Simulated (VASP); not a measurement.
# Structure of AuTe₂

Calaverite (AuTe₂) in the monoclinic space group C2/m, with a = 7.272 Å, b = 4.176 Å, c = 5.196 Å and β = 90.6°. This is the relaxed structure, by r²SCAN in VASP.

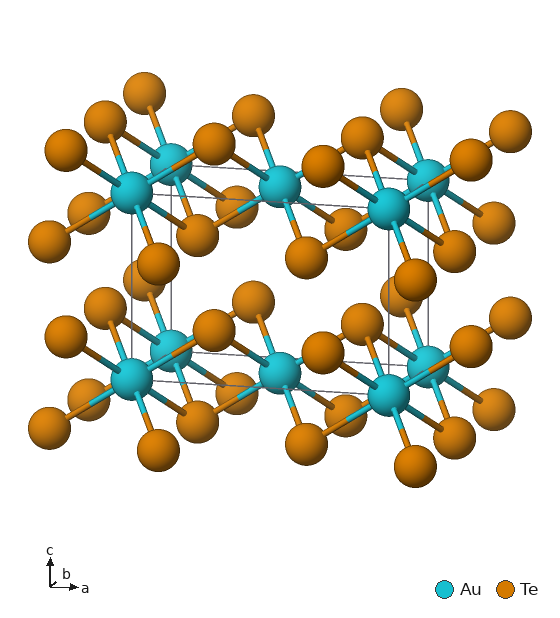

The frame is the conventional cell. Atoms beyond the cell are drawn where they complete the neighbours of those inside.

## Read from the plot

1. By how many Te atoms is Au surrounded, and in which shape?
2. And seen from Te: to which atoms is it bound?
3. Which formula do these two numbers give?

## Answers

1. Six Te, at the corners of an octahedron, two at 2.76 Å and four at 2.89 Å.
2. To three Au.
3. Each Au has 6 bonds to Te and each Te has 3 to Au, so there are 6/3 = 2 Te for each Au: AuTe₂.

Run time: 19 min on 2 MPI ranks of Intel Xeon 6975P-C (Granite Rapids), shared host (VASP, cell relaxation, r2SCAN, Te2Au, 3 atoms, k-mesh 7×7×5, cutoff 520 eV).
